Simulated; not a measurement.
# CH₉FSi₂: nudged elastic band

- system: CH₉FSi₂
- method: RKS PBE0-D4/def2-SVP

Figures and captions count atoms from 1; the log counts them from 0 in places.

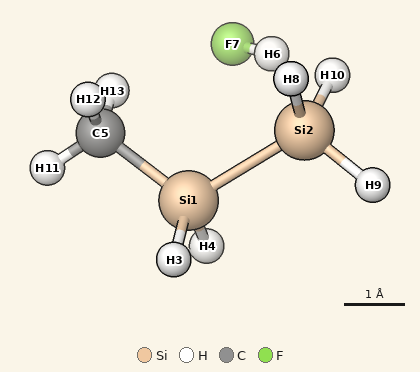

*The starting structure (ball-and-stick view, seen at a tilt; atoms are numbered from 1 in the order of the input).*

Results in brief:

- outcome: converged
- barrier, forward: 1.518 eV
- barrier, backward: 2.610 eV
- dipole moment (one image of the band): 1.06 D
- hardware: 8 threads of Arm Neoverse V1, 23 GiB of memory available, shared host
- wall time: 1.9 min (CPU time 13 min)
- peak memory: 0.61 GiB

The input:
```yaml
crystal:
  periodic: [false, false, false]
  atoms:
    - {symbol: Si, position_ang: [-0.535865, -0.995460, 0.235598]}
    - {symbol: Si, position_ang: [-0.711286, 1.147250, 1.171803]}
    - {symbol: H, position_ang: [-1.883644, -1.618132, 0.369709]}
    - {symbol: H, position_ang: [0.413066, -1.782661, 1.069800]}
    - {symbol: C, position_ang: [0.006151, -0.948354, -1.554548]}
    - {symbol: H, position_ang: [1.950524, 1.219326, 0.412685]}
    - {symbol: F, position_ang: [2.594762, 0.824465, -0.127263]}
    - {symbol: H, position_ang: [-1.578368, 2.041797, 0.359049]}
    - {symbol: H, position_ang: [-1.229056, 1.102633, 2.564666]}
    - {symbol: H, position_ang: [0.620758, 1.835638, 1.257839]}
    - {symbol: H, position_ang: [0.045606, -1.960356, -1.963872]}
    - {symbol: H, position_ang: [-0.691716, -0.363634, -2.157594]}
    - {symbol: H, position_ang: [0.998968, -0.502410, -1.637772]}
basis:
  gaussian: {orbitals: def2-SVP}
hamiltonian: {xc: pbe0, dispersion: d4}
neb:
  images: 5
  climbing: true
  max_iterations: 40
  initial_path: idpp
  final_atoms:
    - {symbol: Si, position_ang: [0.691562, -1.566664, -0.003623]}
    - {symbol: Si, position_ang: [-0.742507, 2.013273, 1.254805]}
    - {symbol: H, position_ang: [-0.230578, -1.114371, 1.070109]}
    - {symbol: H, position_ang: [0.777255, -3.048993, 0.011263]}
    - {symbol: C, position_ang: [0.168406, -0.931154, -1.663260]}
    - {symbol: H, position_ang: [0.635637, 1.759147, 0.763110]}
    - {symbol: F, position_ang: [2.149900, -1.001583, 0.351851]}
    - {symbol: H, position_ang: [-1.718595, 1.427335, 0.300193]}
    - {symbol: H, position_ang: [-0.920629, 1.392392, 2.590639]}
    - {symbol: H, position_ang: [-0.970650, 3.477623, 1.350063]}
    - {symbol: H, position_ang: [-0.830749, -1.303020, -1.907416]}
    - {symbol: H, position_ang: [0.135549, 0.160330, -1.673150]}
    - {symbol: H, position_ang: [0.855299, -1.264215, -2.444485]}
```

Run as:
```bash
dft run in.yaml --threads 8 --pin off --events-out ev --progress --plain --max-ram 19148MiB
```

Log:
```
Functional definition: PBE0
  name "PBE0"
  cite "Adamo & Barone, J. Chem. Phys. 110, 6158 (1999) doi:10.1063/1.478522"
  cite "Perdew, Burke & Ernzerhof, Phys. Rev. Lett. 77, 3865 (1996) doi:10.1103/PhysRevLett.77.3865"
  parent pbe
  parameter a = 0.25
  parameter kappa = 0.804
  parameter beta = 0.06672455060314922
  exchange = (1 - a)*pbe_x(kappa = kappa, mu = beta*pi^2/3) + a*exact_x
  correlation = pbe_c(beta = beta)
1149 factors; integrals over basis functions are off by at most 3.4e-4 eV
mean field evaluation 1: about -19632.3326 eV, gradient 4.7e1 eV
mean field evaluation 2: about -19630.4226 eV, gradient 5.5e1 eV
mean field evaluation 4: about -19637.1069 eV, gradient 9.8e-1 eV
mean field evaluation 8: about -19637.1145 eV, gradient 9.5e-3 eV
mean field -19637.11452569 eV, -721.6506483048 hartree, gradient 4.1e-5 eV, S^2 0.000000; 0 other end points of the search recorded, 0 dependent functions left out
the calculation of the forces begins
reference -19637.11455416 eV, -721.6506493510 hartree; 26, 26 occupied and 83, 83 virtual orbitals, 1149 factors
1143 factors; integrals over basis functions are off by at most 7.5e-4 eV
mean field evaluation 16: about -19638.1764 eV, gradient 4.9e0 eV
mean field -19638.22592112 eV, -721.6914913336 hartree, gradient 2.9e-5 eV, S^2 0.000000; 0 other end points of the search recorded, 0 dependent functions left out
[... from here on the field's lines of each further geometry are left out, up to the last ...]
WARN: NEB end point (image 0): max|allowed force component| = 2.754e-1 eV/Å (the criterion of neb.relax_end_points is 1.000e-2). That is over neb.f_tol: it is no minimum, so the barrier can be far off. Relax it first
WARN: NEB end point (image 6): max|allowed force component| = 7.694e-1 eV/Å (the criterion of neb.relax_end_points is 1.000e-2). That is over neb.f_tol: it is no minimum, so the barrier can be far off. Relax it first
NEB iter   1: max|band force component| = 4.419e0 eV/Å  barrier→ = 5.6327 eV  barrier← = 6.7247 eV  Δτ_max = 0.2000 Å  (180 SCF iters)
NEB iter   2: max|band force component| = 3.965e0 eV/Å  barrier→ = 4.1891 eV  barrier← = 5.2811 eV  Δτ_max = 0.2000 Å  (144 SCF iters)
NEB iter   3: max|band force component| = 1.662e1 eV/Å  barrier→ = 2.8735 eV  barrier← = 3.9655 eV  Δτ_max = 0.1027 Å  (140 SCF iters)
NEB iter   4: max|band force component| = 5.087e0 eV/Å  barrier→ = 2.3271 eV  barrier← = 3.4191 eV  Δτ_max = 0.2000 Å  (129 SCF iters)
NEB iter   5: max|band force component| = 1.858e0 eV/Å  barrier→ = 1.2785 eV  barrier← = 2.3705 eV  Δτ_max = 0.2000 Å  (130 SCF iters)
NEB iter   6: max|band force component| = 4.365e0 eV/Å  barrier→ = 0.9520 eV  barrier← = 2.0440 eV  Δτ_max = 0.1018 Å  (128 SCF iters)
NEB iter   7: max|band force component| = 7.873e-1 eV/Å  barrier→ = 0.8987 eV  barrier← = 1.9908 eV  Δτ_max = 0.1067 Å  (122 SCF iters)
NEB iter   8: max|band force component| = 6.633e-1 eV/Å  barrier→ = 0.8072 eV  barrier← = 1.8992 eV  CI = image 2  Δτ_max = 0.2000 Å  (118 SCF iters)
NEB iter   9: max|band force component| = 9.159e-1 eV/Å  barrier→ = 1.1761 eV  barrier← = 2.2681 eV  CI = image 2  Δτ_max = 0.0999 Å  (120 SCF iters)
NEB iter  10: max|band force component| = 8.974e-1 eV/Å  barrier→ = 1.4239 eV  barrier← = 2.5159 eV  CI = image 2  Δτ_max = 0.0499 Å  (119 SCF iters)
NEB iter  11: max|band force component| = 8.215e-1 eV/Å  barrier→ = 1.4525 eV  barrier← = 2.5445 eV  CI = image 2  Δτ_max = 0.1019 Å  (116 SCF iters)
NEB iter  12: max|band force component| = 3.585e-1 eV/Å  barrier→ = 1.5201 eV  barrier← = 2.6122 eV  CI = image 2  Δτ_max = 0.1404 Å  (117 SCF iters)
NEB iter  13: max|band force component| = 7.740e-1 eV/Å  barrier→ = 1.5522 eV  barrier← = 2.6443 eV  CI = image 2  Δτ_max = 0.0641 Å  (124 SCF iters)
NEB iter  14: max|band force component| = 1.714e-1 eV/Å  barrier→ = 1.5254 eV  barrier← = 2.6174 eV  CI = image 2  Δτ_max = 0.0471 Å  (112 SCF iters)
NEB iter  15: max|band force component| = 2.230e-1 eV/Å  barrier→ = 1.5261 eV  barrier← = 2.6181 eV  CI = image 2  Δτ_max = 0.0236 Å  (117 SCF iters)
NEB iter  16: max|band force component| = 7.738e-2 eV/Å  barrier→ = 1.5215 eV  barrier← = 2.6135 eV  CI = image 2  Δτ_max = 0.0416 Å  (112 SCF iters)
NEB iter  17: max|band force component| = 5.483e-2 eV/Å  barrier→ = 1.5204 eV  barrier← = 2.6124 eV  CI = image 2  Δτ_max = 0.0471 Å  (113 SCF iters)
NEB iter  18: max|band force component| = 3.517e-2 eV/Å  barrier→ = 1.5196 eV  barrier← = 2.6116 eV  CI = image 2  Δτ_max = 0.0471 Å  (113 SCF iters)
NEB iter  19: max|band force component| = 7.173e-2 eV/Å  barrier→ = 1.5190 eV  barrier← = 2.6111 eV  CI = image 2  Δτ_max = 0.0236 Å  (24 SCF iters)
NEB iter  20: max|band force component| = 9.999e-2 eV/Å  barrier→ = 1.5186 eV  barrier← = 2.6106 eV  CI = image 2  Δτ_max = 0.0471 Å  (116 SCF iters)
NEB iter  21: max|band force component| = 8.111e-2 eV/Å  barrier→ = 1.5183 eV  barrier← = 2.6103 eV  CI = image 2  Δτ_max = 0.0390 Å  (115 SCF iters)
the calculation of the forces begins
reference -19635.76584600 eV, -721.6010852405 hartree; 26, 26 occupied and 83, 83 virtual orbitals, 1149 factors
these checks for a lower state are left out or cut short: stability, starts, cluster_reference, orbital_swaps, neighbouring_geometries, increment
1149 factors; integrals over basis functions are off by at most 8.1e-4 eV
mean field -19636.85424608 eV, -721.6410832057 hartree, gradient 1.7e-6 eV, S^2 0.000000; 0 other end points of the search recorded, 0 dependent functions left out
the calculation of the forces begins
reference -19636.85427587 eV, -721.6410843002 hartree; 26, 26 occupied and 83, 83 virtual orbitals, 1149 factors
NEB iter  22: max|band force component| = 2.864e-2 eV/Å  barrier→ = 1.5182 eV  barrier← = 2.6102 eV  CI = image 2  CI's point: of a kind that is not told: the force calls were inconclusive, a negative curvature could not be distinguished from the path's own, the only one lies far off the path, or fixed occupations may fill a level only in part  Δτ_max = 0.0000 Å  (836 SCF iters)
```

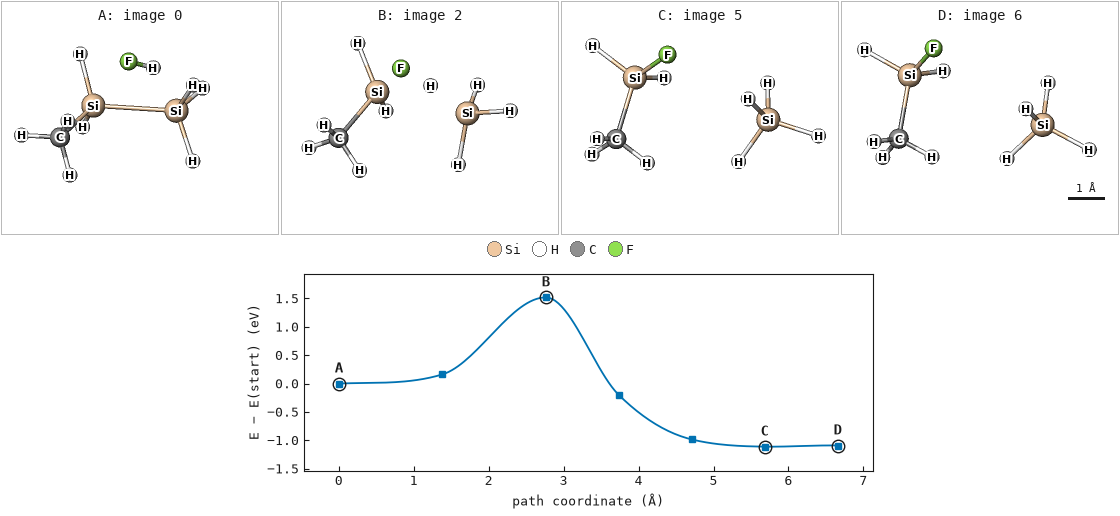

*Images of the last band (counted from 0; ball-and-stick, seen at a tilt) above the energy along the path; the line is a cubic interpolation that uses the forces.*

The highest image is number 2, 1.518 eV above the start and 2.610 eV above the end (the climbing image); the end lies 1.092 eV below the start. The path is 6.66 Å long. The band converged in 22 iterations. The end points carry forces over 0.1 eV/Å, so they aren't fully relaxed minima and the barriers are approximate.

```
WARN: NEB end point (image 6): the path dips 0.020223 eV below it before the top, so the barrier from the dip is that much higher. The path crosses a lower well, or the end point is a saddle point, which neb.relax_end_points tests for
Total energy: -19635.80307267 eV, -721.6024532951 hartree
Atom 0 at     0.212432    -0.837136     0.165250 Å, force    -0.002150    -0.009534    -0.003309 eV/Å
Atom 1 at    -0.641949     1.388378     1.216058 Å, force    -0.015406    -0.003719     0.004467 eV/Å
Atom 2 at    -1.246052    -1.010507     0.544531 Å, force    -0.004013     0.007547    -0.000245 eV/Å
Atom 3 at     0.874971    -1.908882     0.955860 Å, force     0.001534     0.000640     0.002714 eV/Å
Atom 4 at     0.229358    -0.916834    -1.699269 Å, force     0.003939    -0.003362     0.005225 eV/Å
Atom 5 at     0.958412     0.762523     0.639360 Å, force    -0.001956     0.010063     0.004166 eV/Å
Atom 6 at     1.897146     0.175546     0.221153 Å, force     0.014007    -0.002714    -0.007667 eV/Å
Atom 7 at    -1.723801     1.581318     0.205660 Å, force     0.000646     0.000602     0.001505 eV/Å
Atom 8 at    -1.187582     0.817051     2.481176 Å, force     0.000335     0.000471    -0.001262 eV/Å
Atom 9 at    -0.029935     2.726185     1.517691 Å, force     0.005294    -0.002496    -0.001515 eV/Å
Atom 10 at    -0.367350    -1.775542    -2.043329 Å, force     0.000180     0.000045    -0.001989 eV/Å
Atom 11 at    -0.228663    -0.005697    -2.114458 Å, force    -0.001982     0.001379    -0.001513 eV/Å
Atom 12 at     1.252913    -0.996301    -2.089582 Å, force    -0.000427     0.001078    -0.000577 eV/Å
Dipole moment:    -0.162116    -0.036608    -0.144767 e Å
```

The last band as extended XYZ (Å, eV, eV/Å):
```
13
Properties=species:S:1:pos:R:3:forces:R:3 image=0 energy=-19637.32121
Si   -0.5359   -0.9955    0.2356    0.0603   0.0700   0.0280
Si   -0.7113    1.1473    1.1718    0.0375  -0.0449  -0.0282
H    -1.8836   -1.6181    0.3697   -0.1252  -0.0508   0.0190
H     0.4131   -1.7827    1.0698    0.0878  -0.0626   0.0776
C     0.0062   -0.9484   -1.5545   -0.0360   0.0096   0.1140
H     1.9505    1.2193    0.4127    0.0617  -0.0138  -0.0439
F     2.5948    0.8245   -0.1273   -0.1350  -0.0408   0.0152
H    -1.5784    2.0418    0.3590   -0.0872   0.0778  -0.0887
H    -1.2291    1.1026    2.5647   -0.0616  -0.0097   0.1353
H     0.6208    1.8356    1.2578    0.1002   0.0219  -0.0017
H     0.0456   -1.9604   -1.9639    0.0113  -0.2721  -0.1043
H    -0.6917   -0.3636   -2.1576   -0.1894   0.1560  -0.1625
H     0.9990   -0.5024   -1.6378    0.2754   0.1594   0.0402
13
Properties=species:S:1:pos:R:3:forces:R:3 image=1 energy=-19637.16062
Si   -0.2253   -0.8976    0.2251   -0.1427  -0.0165   0.0191
Si   -0.7252    1.2116    1.1592   -0.0482  -0.0756  -0.0179
H    -1.5829   -1.4747    0.4767   -0.1044  -0.1723  -0.0357
H     0.7482   -1.7083    1.0147   -0.0328   0.0702   0.0138
C     0.1115   -0.9120   -1.6296   -0.0260   0.0113   0.0286
H     1.6028    1.0196    0.5464    0.2021   0.0980  -0.0199
F     2.2274    0.4577    0.1469    0.1146   0.1080  -0.0178
H    -1.7940    1.8011    0.2978   -0.0387   0.0587   0.0321
H    -1.2295    1.0080    2.5493   -0.0346   0.0426   0.0212
H     0.3622    2.2560    1.2506    0.0999  -0.1598  -0.0767
H    -0.3537   -1.8076   -2.0689    0.0392  -0.0042  -0.0240
H    -0.3296   -0.0309   -2.1189   -0.0278   0.0019  -0.0045
H     1.1879   -0.9227   -1.8492   -0.0006   0.0379   0.0819
13
Properties=species:S:1:pos:R:3:forces:R:3 image=2 energy=-19635.80304
Si    0.2124   -0.8371    0.1653   -0.0022  -0.0095  -0.0033
Si   -0.6419    1.3884    1.2161   -0.0154  -0.0037   0.0045
H    -1.2461   -1.0105    0.5445   -0.0040   0.0075  -0.0002
H     0.8750   -1.9089    0.9559    0.0015   0.0006   0.0027
C     0.2294   -0.9168   -1.6993    0.0039  -0.0034   0.0052
H     0.9584    0.7625    0.6394   -0.0020   0.0101   0.0042
F     1.8971    0.1755    0.2212    0.0140  -0.0027  -0.0077
H    -1.7238    1.5813    0.2057    0.0006   0.0006   0.0015
H    -1.1876    0.8171    2.4812    0.0003   0.0005  -0.0013
H    -0.0299    2.7262    1.5177    0.0053  -0.0025  -0.0015
H    -0.3674   -1.7755   -2.0433    0.0002   0.0000  -0.0020
H    -0.2287   -0.0057   -2.1145   -0.0020   0.0014  -0.0015
H     1.2529   -0.9963   -2.0896   -0.0004   0.0011  -0.0006
13
Properties=species:S:1:pos:R:3:forces:R:3 image=3 energy=-19637.52114
Si    0.4523   -1.0451    0.0842    0.3707  -0.2797  -0.1133
Si   -0.7095    1.6085    1.2675   -0.0339   0.3254   0.0896
H    -0.9580   -0.8168    0.5934    0.4425   0.2850   0.1439
H     0.8510   -2.2555    0.8297    0.0096  -0.4912  -0.1994
C     0.3155   -0.9830   -1.7595    0.0379  -0.0951  -0.0714
H     0.5850    1.0489    0.7855   -0.5029   0.4219   0.1530
F     1.8343   -0.1502    0.3357   -0.0990  -0.4817   0.0590
H    -1.7244    1.6199    0.1711    0.0157   0.0628   0.0265
H    -1.2414    0.8471    2.4380    0.0566   0.0777  -0.0098
H    -0.2923    2.9773    1.6519   -0.2902   0.3848   0.1679
H    -0.3069   -1.7975   -2.1524   -0.0073  -0.0551  -0.1252
H    -0.1348   -0.0243   -2.0671    0.0043  -0.0500   0.0732
H     1.3292   -1.0294   -2.1779   -0.0041  -0.1049  -0.1939
13
Properties=species:S:1:pos:R:3:forces:R:3 image=4 energy=-19638.30609
Si    0.5485   -1.2683    0.0529    0.0399  -0.0852  -0.0207
Si   -0.8226    1.8346    1.2935   -0.0195   0.0852   0.0192
H    -0.7246   -0.8385    0.7063    0.0946  -0.0025   0.0590
H     0.8504   -2.6456    0.5215    0.0072  -0.1478  -0.1269
C     0.4205   -1.0526   -1.7881    0.0115  -0.0294  -0.0059
H     0.5254    1.3808    0.8679   -0.0068   0.1228   0.0200
F     1.8102   -0.3651    0.5643   -0.0035  -0.0785   0.0611
H    -1.7705    1.7171    0.1432   -0.0134   0.0400   0.0158
H    -1.3186    0.9880    2.4197    0.0093   0.0564   0.0123
H    -0.7051    3.2546    1.7271   -0.1252   0.1054   0.0324
H    -0.2347   -1.8170   -2.2326   -0.0065  -0.0059  -0.0301
H     0.0044   -0.0611   -2.0264    0.0173  -0.0172   0.0112
H     1.4166   -1.1266   -2.2491   -0.0049  -0.0433  -0.0473
13
Properties=species:S:1:pos:R:3:forces:R:3 image=5 energy=-19638.43346
Si    0.6692   -1.4617    0.0668    0.0023  -0.0053   0.0009
Si   -0.9566    1.9853    1.2408   -0.0018   0.0038   0.0001
H    -0.5633   -1.1380    0.8446    0.0047  -0.0056   0.0033
H     1.0079   -2.9027    0.2474    0.0021  -0.0059  -0.0071
C     0.4788   -1.0223   -1.7305   -0.0023  -0.0001   0.0016
H     0.4825    1.6414    1.0566   -0.0001   0.0057   0.0035
F     1.8947   -0.5945    0.7041    0.0030  -0.0056   0.0014
H    -1.7094    1.6502   -0.0063    0.0019  -0.0015  -0.0011
H    -1.5197    1.2023    2.3796   -0.0020   0.0046   0.0007
H    -1.0942    3.4455    1.5200   -0.0067   0.0044  -0.0039
H    -0.2981   -1.6502   -2.1955   -0.0042   0.0051   0.0006
H     0.1866    0.0316   -1.8534    0.0041   0.0033   0.0032
H     1.4217   -1.1867   -2.2741   -0.0012  -0.0028  -0.0031
13
Properties=species:S:1:pos:R:3:forces:R:3 image=6 energy=-19638.41324
Si    0.7659   -1.5297    0.0776   -0.6108  -0.2969  -0.2587
Si   -1.0922    1.9122    1.1531    0.0081   0.0005  -0.0074
H    -0.3772   -1.1747    0.9581   -0.1258   0.0223   0.0680
H     0.9307   -3.0052    0.0535   -0.0069  -0.1419  -0.0232
C     0.5514   -0.8402   -1.6284   -0.0116  -0.0777   0.1374
H     0.3687    1.7485    0.9423    0.1520  -0.0286  -0.0132
F     2.0887   -0.9134    0.7429    0.7694   0.3815   0.3758
H    -1.8220    1.3272   -0.0013   -0.0765  -0.0599  -0.1184
H    -1.4994    1.2194    2.4005   -0.0388  -0.0740   0.1249
H    -1.4175    3.3576    1.2554   -0.0329   0.1466   0.0101
H    -0.3556   -1.2472   -2.0843   -0.2322  -0.0988  -0.1287
H     0.4594    0.2476   -1.6035   -0.0217   0.2925   0.0024
H     1.3989   -1.1018   -2.2659    0.2277  -0.0656  -0.1690
```

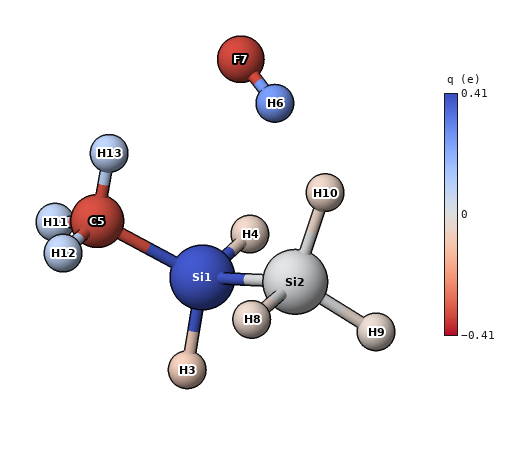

*Mulliken charges, as the colour of each atom (ball-and-stick view, seen at a tilt; atoms are numbered from 1 in the order of the input; Mulliken charges depend strongly on the basis).*

By element: Si +0.01 to +0.39, H −0.08 to +0.26, C −0.33 and F −0.34 e.
